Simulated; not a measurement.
# SiO+ (quartet): correlated methods under varied settings

Aim: run SiO+ (quartet) at one geometry under a spread of methods and options, and see what each costs and gives.

Program: an electronic-structure code, Gaussian basis. Level of theory: the settings change from run to run. These are calculated values, not measurements.

19 further runs of the same task are left out: 8 that didn't finish, 11 set aside as unsound or not needed.

## 1. The system

The geometry is a PBE0/def2-TZVP stationary point (not a proven minimum) of the parent state, kept for this charge and spin.

2 atoms, charge 1, spin multiplicity 4.

Atoms are counted from 1 here; the program's logs count them from 0.

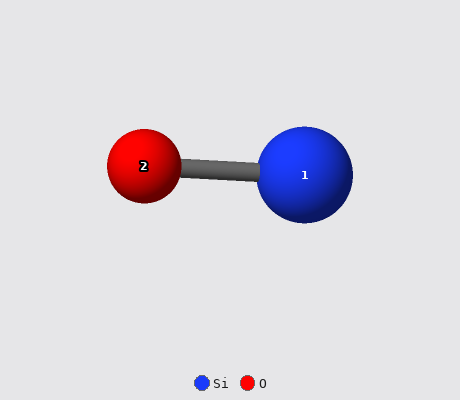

The structure; silicon blue, oxygen red; atoms are numbered from 1 in the order of the file.

## 2. HF/cc-pVDZ

Contents of in.yaml:

```yaml
crystal:
  periodic: [false, false, false]
  atoms:
    - {symbol: Si, position_ang: [0.000000, 0.000000, 0.000000]}
    - {symbol: O, position_ang: [0.000000, 0.000000, 1.723500]}
basis:
  gaussian: {orbitals: cc-pVDZ}
total_charge: 1
magnetization: {spin_polarized: false, initial_magnetization: 3}
hamiltonian: {xc: hf}
accuracy: high
output: {forces: true, orbitals: {seedname: orbitals}}
```

Launch:

```console
> dft run in.yaml --threads 1 --pin off --events-out ev --progress --plain --max-ram 2393MiB
```

What it wrote:

```text
Functional definition: HF
  name "HF"
  cite "Fock, Z. Phys. 61, 126 (1930) doi:10.1007/BF01340294"
  parent pbe
  exchange = exact_x
  correlation = 0
587 factors; integrals over basis functions are off by at most 3.4e-9 eV
mean field evaluation 1: about -9881.7286 eV, gradient 3.8e1 eV
mean field evaluation 2: about -9881.7812 eV, gradient 3.7e1 eV
mean field evaluation 4: about -9885.8656 eV, gradient 7.6e0 eV
mean field evaluation 8: about -9886.2394 eV, gradient 1.1e0 eV
mean field evaluation 16: about -9886.2500 eV, gradient 5.9e-7 eV
mean field evaluation 32: about -9886.5447 eV, gradient 3.2e-6 eV
mean field evaluation 64: about -9886.3510 eV, gradient 4.6e-1 eV
mean field evaluation 96: about -9886.1409 eV, gradient 5.5e0 eV
mean field evaluation 128: about -9885.7711 eV, gradient 7.9e-5 eV
mean field evaluation 160: about -9886.4968 eV, gradient 1.2e0 eV
mean field evaluation 192: about -9886.4877 eV, gradient 1.1e0 eV
mean field evaluation 224: about -9886.5447 eV, gradient 2.5e-8 eV
mean field -9886.54474597 eV, -363.3238180738 hartree, gradient 1.9e-9 eV, S^2 3.750000; 7 other end points of the search recorded, 0 dependent functions left out
the calculation of the forces begins
reference -9886.54474597 eV, -363.3238180738 hartree; 12, 9 occupied and 20, 23 virtual orbitals, 587 factors
Total energy: -9886.54474597 eV, -363.3238180738 hartree
Atom 0 at     0.000000     0.000000     0.000000 Å, force     0.000000    -0.000000     0.661548 eV/Å
Atom 1 at     0.000000     0.000000     1.723500 Å, force     0.000000     0.000000    -0.661548 eV/Å
Dipole moment:     0.000000     0.000000    -0.862822 e Å
```

It took 0.45 s on 1 thread of AMD EPYC 9R45, shared host.

## 3. CCSD(T) on ROHF/def2-SVP

Contents of in.yaml:

```yaml
crystal:
  periodic: [false, false, false]
  atoms:
    - {symbol: Si, position_ang: [0.000000, 0.000000, 0.000000]}
    - {symbol: O, position_ang: [0.000000, 0.000000, 1.723500]}
basis:
  gaussian: {orbitals: def2-SVP}
total_charge: 1
magnetization: {spin_polarized: false, initial_magnetization: 3}
correlation: {method: ccsd_t, electrons: outside_noble_gas}
```

The command is unchanged.

What it wrote:

```text
Functional definition: HF
  name "HF"
  cite "Fock, Z. Phys. 61, 126 (1930) doi:10.1007/BF01340294"
  parent pbe
  exchange = exact_x
  correlation = 0
294 factors; integrals over basis functions are off by at most 7.1e-4 eV
mean field evaluation 1: about -9877.3684 eV, gradient 3.7e1 eV
mean field evaluation 2: about -9877.3686 eV, gradient 3.7e1 eV
mean field evaluation 4: about -9881.4308 eV, gradient 8.0e0 eV
mean field evaluation 8: about -9881.8141 eV, gradient 1.6e-1 eV
mean field evaluation 16: about -9881.8635 eV, gradient 4.4e-1 eV
mean field evaluation 32: about -9882.0051 eV, gradient 5.0e-1 eV
mean field evaluation 64: about -9881.2669 eV, gradient 8.6e-2 eV
mean field evaluation 96: about -9881.2667 eV, gradient 1.3e-3 eV
mean field evaluation 128: about -9881.2691 eV, gradient 6.6e-1 eV
mean field evaluation 160: about -9881.7466 eV, gradient 1.7e0 eV
mean field evaluation 192: about -9881.2667 eV, gradient 1.6e-4 eV
mean field evaluation 224: about -9881.2658 eV, gradient 3.9e-1 eV
mean field evaluation 256: about -9881.8136 eV, gradient 3.2e-1 eV
mean field evaluation 288: about -9877.0855 eV, gradient 7.3e-4 eV
mean field evaluation 320: about -9876.8107 eV, gradient 3.1e-1 eV
mean field evaluation 352: about -9879.1370 eV, gradient 5.9e-4 eV
mean field evaluation 384: about -9882.0547 eV, gradient 1.4e0 eV
mean field evaluation 416: about -9881.8145 eV, gradient 1.4e-2 eV
mean field evaluation 448: about -9877.1889 eV, gradient 1.3e1 eV
mean field evaluation 480: about -9876.8325 eV, gradient 2.9e0 eV
mean field evaluation 512: about -9877.9900 eV, gradient 5.0e-1 eV
mean field evaluation 544: about -9879.1370 eV, gradient 6.7e-3 eV
mean field evaluation 576: about -9874.7532 eV, gradient 5.6e0 eV
mean field evaluation 608: about -9880.8063 eV, gradient 1.3e1 eV
mean field evaluation 640: about -9882.1098 eV, gradient 7.6e-4 eV
mean field evaluation 672: about -9877.6441 eV, gradient 1.6e-2 eV
mean field evaluation 704: about -9876.8096 eV, gradient 5.7e-2 eV
mean field evaluation 736: about -9882.1098 eV, gradient 6.6e-4 eV
mean field evaluation 768: about -9881.8141 eV, gradient 1.6e-1 eV
mean field evaluation 800: about -9877.9994 eV, gradient 6.2e-2 eV
mean field evaluation 832: about -9877.9993 eV, gradient 9.9e-4 eV
mean field evaluation 864: about -9877.0870 eV, gradient 7.0e-1 eV
mean field evaluation 896: about -9876.8096 eV, gradient 2.4e-2 eV
mean field -9882.10977065 eV, -363.1608357366 hartree, gradient 3.4e-6 eV, S^2 3.750000; 16 other end points of the search recorded, 0 dependent functions left out
mean field evaluation 928: about -9882.3641 eV, gradient 4.5e-1 eV
mean field evaluation 960: about -9882.2295 eV, gradient 3.0e0 eV
determinant -9882.10977065 eV, -363.1608357366 hartree, with singles and doubles -9887.65716949 eV, -363.3646988838 hartree
determinant -9881.81450765 eV, -363.1499850218 hartree, with singles and doubles -9887.31276504 eV, -363.3520422540 hartree
determinant -9881.26673689 eV, -363.1298548176 hartree, with singles and doubles -9886.38345442 eV, -363.3178907186 hartree
determinant -9879.13699644 eV, -363.0515882995 hartree, with singles and doubles -9884.48434206 eV, -363.2480996267 hartree
determinant -9882.10977065 eV, -363.1608357366 hartree, with singles and doubles -9887.66964041 eV, -363.3651571819 hartree
determinant -9881.81450765 eV, -363.1499850218 hartree, with singles and doubles -9887.32001402 eV, -363.3523086492 hartree
mean field evaluation 992: about -9882.0840 eV, gradient 1.3e0 eV
6 core orbitals not correlated: weight in the atoms' cores, before any rotation towards them, 1.000 or more for the frozen orbitals, at most 0.000 for the correlated occupied ones
reference -9882.10977065 eV, -363.1608357366 hartree; 6, 3 occupied and 20, 23 virtual orbitals, 294 factors
second order -4.84771268 eV of doubles, -0.12469955 eV of singles
cycle   1  -5.55986869 eV  change    1.1e-6 eV  update   2.8e-6
perturbative correction -0.20378472 eV, -0.0074889503 hartree
Total energy: -9887.87342406 eV, -363.3726460927 hartree
```

It took 1.2 s on 1 thread of AMD EPYC 9R45, shared host.

From the report: correlation -5.7637 eV; T1 0.046; largest double amplitude 0.07.

## 4. MRCISD+Q(relaxed)(3,4)/6-31G

Contents of in.yaml:

```yaml
crystal:
  periodic: [false, false, false]
  atoms:
    - {symbol: Si, position_ang: [0.000000, 0.000000, 0.000000]}
    - {symbol: O, position_ang: [0.000000, 0.000000, 1.723500]}
basis:
  gaussian: {orbitals: 6-31G, fitting: {mean_field: def2-universal-jkfit}}
total_charge: 1
magnetization: {spin_polarized: false, initial_magnetization: 3}
correlation: {method: fic_mrcisd_q_relaxed, electrons: outside_noble_gas, active_space: {window: {electrons: 3, orbitals: 4}}}
scf: {lower_state_search: full}
```

Same command.

What it wrote:

```text
Functional definition: HF
  name "HF"
  cite "Fock, Z. Phys. 61, 126 (1930) doi:10.1007/BF01340294"
  parent pbe
  exchange = exact_x
  correlation = 0
205 factors; integrals over basis functions are off by at most 2.9e-3 eV
mean field evaluation 1: about -9880.1343 eV, gradient 3.7e1 eV
mean field evaluation 2: about -9868.9908 eV, gradient 5.9e1 eV
mean field evaluation 4: about -9884.4626 eV, gradient 3.0e0 eV
mean field evaluation 8: about -9884.5173 eV, gradient 1.1e-5 eV
mean field evaluation 16: about -9884.8075 eV, gradient 2.3e-6 eV
mean field evaluation 32: about -9884.2982 eV, gradient 1.1e-6 eV
mean field evaluation 64: about -9884.3065 eV, gradient 5.3e-1 eV
mean field evaluation 96: about -9884.2975 eV, gradient 3.4e-1 eV
mean field evaluation 128: about -9868.9885 eV, gradient 5.9e1 eV
mean field evaluation 160: about -9848.4025 eV, gradient 4.1e1 eV
mean field evaluation 192: about -9884.7669 eV, gradient 1.7e0 eV
mean field evaluation 224: about -9884.7969 eV, gradient 1.0e0 eV
mean field -9884.80751200 eV, -363.2599759027 hartree, gradient 2.1e-6 eV, S^2 3.750000; 21 other end points of the search recorded, 0 dependent functions left out
reference -9884.80751200 eV, -363.2599759027 hartree; 12, 9 occupied and 10, 13 virtual orbitals, 205 factors
state -9884.80751200 eV, -363.2599759027 hartree
contracted CI cycle   1: correlation 0.00000000 eV, 0.0000000000 hartree, residual 1.57e1 eV
contracted CI cycle   2: correlation -3.08562583 eV, -0.1133946576 hartree, residual 2.78e0 eV
contracted CI cycle   3: correlation -3.28881759 eV, -0.1208618172 hartree, residual 1.35e0 eV
contracted CI cycle   4: correlation -3.33075762 eV, -0.1224030849 hartree, residual 5.08e-1 eV
contracted CI cycle   5: correlation -3.33960734 eV, -0.1227283060 hartree, residual 2.08e-1 eV
contracted CI cycle   6: correlation -3.34116351 eV, -0.1227854942 hartree, residual 1.19e-1 eV
contracted CI cycle   7: correlation -3.34179074 eV, -0.1228085445 hartree, residual 8.77e-2 eV
contracted CI cycle   8: correlation -3.34204055 eV, -0.1228177248 hartree, residual 4.24e-2 eV
contracted CI cycle   9: correlation -3.34208463 eV, -0.1228193449 hartree, residual 1.61e-2 eV
contracted CI cycle  10: correlation -3.34209162 eV, -0.1228196018 hartree, residual 5.74e-3 eV
contracted CI cycle  11: correlation -3.34209245 eV, -0.1228196322 hartree, residual 2.02e-3 eV
contracted CI cycle  12: correlation -3.34209257 eV, -0.1228196366 hartree, residual 9.26e-4 eV
state -9884.80751200 eV, -363.2599759027 hartree; corrected -9888.43449399 eV, -363.3932650325 hartree
WARN: 1 active orbitals are nearly empty or full. The corrections depend on them more than the energy does, and are more stable in an active space without them
Total energy: -9888.43449399 eV, -363.3932650325 hartree
```

It took 0.78 s on 1 thread of AMD EPYC 9R45, shared host.

From the report: 1 determinant; active occupations 1.00, 1.00, 1.00, 0.00. The report marks this result as in doubt.

## 5. MRCISD+Q(relaxed)(5,5)/STO-3G

Contents of in.yaml:

```yaml
crystal:
  periodic: [false, false, false]
  atoms:
    - {symbol: Si, position_ang: [0.000000, 0.000000, 0.000000]}
    - {symbol: O, position_ang: [0.000000, 0.000000, 1.723500]}
basis:
  gaussian: {orbitals: STO-3G}
total_charge: 1
magnetization: {spin_polarized: false, initial_magnetization: 3}
correlation: {method: fic_mrcisd_q_relaxed, electrons: all, active_space: {window: {electrons: 5, orbitals: 5}}}
scf: {lower_state_search: off}
```

Same command.

What it wrote:

```text
Functional definition: HF
  name "HF"
  cite "Fock, Z. Phys. 61, 126 (1930) doi:10.1007/BF01340294"
  parent pbe
  exchange = exact_x
  correlation = 0
these checks for a lower state are left out or cut short: stability, starts, cluster_reference, orbital_swaps, neighbouring_geometries, increment
161 factors; integrals over basis functions are off by at most 2.3e-5 eV
mean field evaluation 1: about -9768.2779 eV, gradient 1.7e1 eV
mean field evaluation 2: about -9768.3036 eV, gradient 1.7e1 eV
mean field evaluation 4: about -9770.9580 eV, gradient 3.5e0 eV
mean field evaluation 8: about -9771.3775 eV, gradient 7.2e-1 eV
mean field evaluation 16: about -9771.4188 eV, gradient 8.7e-5 eV
mean field -9771.41876635 eV, -359.0930163579 hartree, gradient 1.4e-6 eV, S^2 3.750000; 0 other end points of the search recorded, 0 dependent functions left out
reference -9771.41876635 eV, -359.0930163579 hartree; 12, 9 occupied and 2, 5 virtual orbitals, 161 factors
state -9771.79126375 eV, -359.1067053848 hartree
contracted CI cycle   1: correlation -0.00000000 eV, -0.0000000000 hartree, residual 7.38e0 eV
contracted CI cycle   2: correlation -1.37419586 eV, -0.0505007662 hartree, residual 2.65e0 eV
contracted CI cycle   3: correlation -1.66986629 eV, -0.0613664542 hartree, residual 1.58e0 eV
contracted CI cycle   4: correlation -1.76542613 eV, -0.0648782136 hartree, residual 1.11e0 eV
contracted CI cycle   5: correlation -1.80989245 eV, -0.0665123206 hartree, residual 6.24e-1 eV
contracted CI cycle   6: correlation -1.82010739 eV, -0.0668877128 hartree, residual 2.26e-1 eV
contracted CI cycle   7: correlation -1.82128040 eV, -0.0669308202 hartree, residual 8.41e-2 eV
contracted CI cycle   8: correlation -1.82143392 eV, -0.0669364620 hartree, residual 2.39e-2 eV
contracted CI cycle   9: correlation -1.82145062 eV, -0.0669370755 hartree, residual 1.01e-2 eV
contracted CI cycle  10: correlation -1.82145354 eV, -0.0669371830 hartree, residual 4.03e-3 eV
contracted CI cycle  11: correlation -1.82145412 eV, -0.0669372043 hartree, residual 1.83e-3 eV
contracted CI cycle  12: correlation -1.82145417 eV, -0.0669372062 hartree, residual 5.70e-4 eV
state -9771.79126375 eV, -359.1067053848 hartree; corrected -9773.92343293 eV, -359.1850611571 hartree
Total energy: -9773.92343293 eV, -359.1850611571 hartree
Checks for a lower state left out: stability, starts, cluster_reference, orbital_swaps, neighbouring_geometries, increment
```

It took 0.36 s on 1 thread of AMD EPYC 9R45, shared host.

From the report: 9 determinants; active occupations 1.50, 1.50, 1.00, 0.50, 0.50.

## 6. MP2 on UHF/cc-pVDZ

Contents of in.yaml:

```yaml
crystal:
  periodic: [false, false, false]
  atoms:
    - {symbol: Si, position_ang: [0.000000, 0.000000, 0.000000]}
    - {symbol: O, position_ang: [0.000000, 0.000000, 1.723500]}
basis:
  gaussian: {orbitals: cc-pVDZ, point_charges: [{charge: -1.00, position_ang: [3.551, -0.004, 0.724]}]}
total_charge: 1
magnetization: {spin_polarized: true, initial_magnetization: 3}
correlation: {method: mp2, electrons: all}
output: {forces: true}
```

The command is unchanged.

What it wrote:

```text
Functional definition: HF
  name "HF"
  cite "Fock, Z. Phys. 61, 126 (1930) doi:10.1007/BF01340294"
  parent pbe
  exchange = exact_x
  correlation = 0
314 factors; integrals over basis functions are off by at most 6.1e-4 eV
mean field evaluation 1: about -9886.3337 eV, gradient 3.0e1 eV
mean field evaluation 2: about -9886.4079 eV, gradient 2.9e1 eV
mean field evaluation 4: about -9890.7085 eV, gradient 2.5e0 eV
mean field evaluation 8: about -9890.8267 eV, gradient 1.5e-1 eV
mean field evaluation 16: about -9890.8271 eV, gradient 2.7e-3 eV
mean field evaluation 32: about -9890.9913 eV, gradient 7.9e-2 eV
mean field evaluation 64: about -9890.9848 eV, gradient 1.2e-1 eV
mean field evaluation 96: about -9885.5077 eV, gradient 8.9e0 eV
mean field evaluation 128: about -9890.7885 eV, gradient 3.9e-1 eV
mean field evaluation 160: about -9890.7990 eV, gradient 3.8e0 eV
mean field evaluation 192: about -9890.8135 eV, gradient 3.0e-1 eV
mean field evaluation 224: about -9890.8271 eV, gradient 8.2e-5 eV
mean field -9890.99303609 eV, -363.4872897203 hartree, gradient 2.2e-6 eV, S^2 3.789194; 15 other end points of the search recorded, 0 dependent functions left out
reference -9890.99303609 eV, -363.4872897203 hartree; 12, 9 occupied and 20, 23 virtual orbitals, 314 factors
second order -4.87670061 eV of doubles, -0.00000000 eV of singles
the calculation of the forces begins
Total energy: -9895.86973670 eV, -363.6665051622 hartree
Atom 0 at     0.000000     0.000000     0.000000 Å, force     1.396540    -0.001573     0.433405 eV/Å
Atom 1 at     0.000000     0.000000     1.723500 Å, force    -0.158373     0.000178    -0.104092 eV/Å
Dipole moment:     0.163459    -0.000184    -0.728079 e Å
```

Wall time 0.48 s (1 thread of AMD EPYC 9R45, shared host).

From the report: ⟨S²⟩ of the determinant 3.789 (pure quartet: 3.75).

## 7. CASSCF(3,4)/cc-pVDZ

Contents of in.yaml:

```yaml
crystal:
  periodic: [false, false, false]
  atoms:
    - {symbol: Si, position_ang: [0.000000, 0.000000, 0.000000]}
    - {symbol: O, position_ang: [0.000000, 0.000000, 1.723500]}
basis:
  gaussian: {orbitals: cc-pVDZ}
total_charge: 1
magnetization: {spin_polarized: false, initial_magnetization: 3}
correlation: {active_space: {window: {electrons: 3, orbitals: 4}}}
scf: {lower_state_search: full}
```

Launched as before.

What it wrote:

```text
Functional definition: HF
  name "HF"
  cite "Fock, Z. Phys. 61, 126 (1930) doi:10.1007/BF01340294"
  parent pbe
  exchange = exact_x
  correlation = 0
314 factors; integrals over basis functions are off by at most 6.1e-4 eV
mean field evaluation 1: about -9881.7311 eV, gradient 3.8e1 eV
mean field evaluation 2: about -9881.7869 eV, gradient 3.7e1 eV
mean field evaluation 4: about -9885.8619 eV, gradient 7.6e0 eV
mean field evaluation 8: about -9886.2394 eV, gradient 1.1e0 eV
mean field evaluation 16: about -9886.2499 eV, gradient 1.2e-6 eV
mean field evaluation 32: about -9881.7311 eV, gradient 3.8e1 eV
mean field evaluation 64: about -9885.7600 eV, gradient 4.1e-5 eV
mean field evaluation 96: about -9885.7600 eV, gradient 1.1e-6 eV
mean field evaluation 128: about -9885.7637 eV, gradient 6.3e-1 eV
mean field evaluation 160: about -9886.2691 eV, gradient 2.0e0 eV
mean field evaluation 192: about -9885.7600 eV, gradient 5.5e-5 eV
mean field evaluation 224: about -9886.5214 eV, gradient 6.8e-1 eV
mean field evaluation 256: about -9886.2510 eV, gradient 1.3e-1 eV
mean field evaluation 288: about -9864.1763 eV, gradient 7.4e1 eV
mean field evaluation 320: about -9886.2499 eV, gradient 1.7e-3 eV
mean field evaluation 352: about -9886.1960 eV, gradient 1.2e0 eV
mean field evaluation 384: about -9886.1772 eV, gradient 3.8e-1 eV
mean field -9886.54468157 eV, -363.3238157071 hartree, gradient 1.3e-6 eV, S^2 3.750000; 21 other end points of the search recorded, 0 dependent functions left out
reference -9886.54468157 eV, -363.3238157071 hartree; 12, 9 occupied and 20, 23 virtual orbitals, 314 factors
state -9886.54468157 eV, -363.3238157071 hartree
Total energy: -9886.54468157 eV, -363.3238157071 hartree
```

Run time: 1.1 s. Hardware: 1 thread of AMD EPYC 9R45, shared host.

From the report: 4 determinants; active occupations 1.00, 1.00, 1.00, 0.00. With so small a space the active step adds no correlation: the energy is the mean field's.

## 8. NEVPT2(9,6)/cc-pVDZ

Contents of in.yaml:

```yaml
crystal:
  periodic: [false, false, false]
  atoms:
    - {symbol: Si, position_ang: [0.000000, 0.000000, 0.000000]}
    - {symbol: O, position_ang: [0.000000, 0.000000, 1.723500]}
basis:
  gaussian: {orbitals: cc-pVDZ, point_charges: [{charge: 0.50, position_ang: [4.463, 0.034, -0.352]}]}
total_charge: 1
magnetization: {spin_polarized: false, initial_magnetization: 3}
correlation: {method: sc_nevpt2, electrons: outside_noble_gas, active_space: {window: {electrons: 9, orbitals: 6}, states: [{multiplicity: 4, weights: [1, 1, 0.5]}], root: 1}}
```

The command is unchanged.

What it wrote:

```text
Functional definition: HF
  name "HF"
  cite "Fock, Z. Phys. 61, 126 (1930) doi:10.1007/BF01340294"
  parent pbe
  exchange = exact_x
  correlation = 0
547 factors; integrals over basis functions are off by at most 1.8e-7 eV
mean field evaluation 1: about -9880.2061 eV, gradient 3.7e1 eV
mean field evaluation 2: about -9880.2577 eV, gradient 3.7e1 eV
mean field evaluation 4: about -9884.3083 eV, gradient 7.6e0 eV
mean field evaluation 8: about -9884.6843 eV, gradient 1.1e0 eV
mean field evaluation 16: about -9884.6949 eV, gradient 1.0e-2 eV
mean field evaluation 32: about -9884.9685 eV, gradient 9.9e-3 eV
mean field evaluation 64: about -9884.9685 eV, gradient 9.2e-3 eV
mean field evaluation 96: about -9884.9522 eV, gradient 7.6e-2 eV
mean field evaluation 128: about -9884.9607 eV, gradient 1.2e-1 eV
mean field evaluation 160: about -9884.4328 eV, gradient 3.2e0 eV
mean field evaluation 192: about -9884.9660 eV, gradient 8.9e-2 eV
mean field evaluation 224: about -9884.9370 eV, gradient 2.9e-1 eV
mean field -9884.96850192 eV, -363.2658921731 hartree, gradient 7.2e-6 eV, S^2 3.750000; 12 other end points of the search recorded, 0 dependent functions left out
reference -9884.96850192 eV, -363.2658921731 hartree; 12, 9 occupied and 20, 23 virtual orbitals, 547 factors
state -9884.92583758 eV, -363.2643242879 hartree
state -9884.67296493 eV, -363.2550313894 hartree
state -9881.68931656 eV, -363.1453843340 hartree
state -9884.92583758 eV, -363.2643242879 hartree; corrected -9889.31041900 eV, -363.4254546831 hartree
state -9884.67296493 eV, -363.2550313894 hartree; corrected -9889.04623549 eV, -363.4157461181 hartree
state -9881.68931656 eV, -363.1453843340 hartree; corrected -9886.09080259 eV, -363.3071359621 hartree
Total energy: -9889.04623549 eV, -363.4157461181 hartree
```

Wall time 0.54 s (1 thread of AMD EPYC 9R45, shared host).

From the report: 20 determinants; active occupations (of the averaged states) 2.00, 1.80, 1.60, 1.60, 1.00, 1.00.

(Continued in part 2 of 2.)
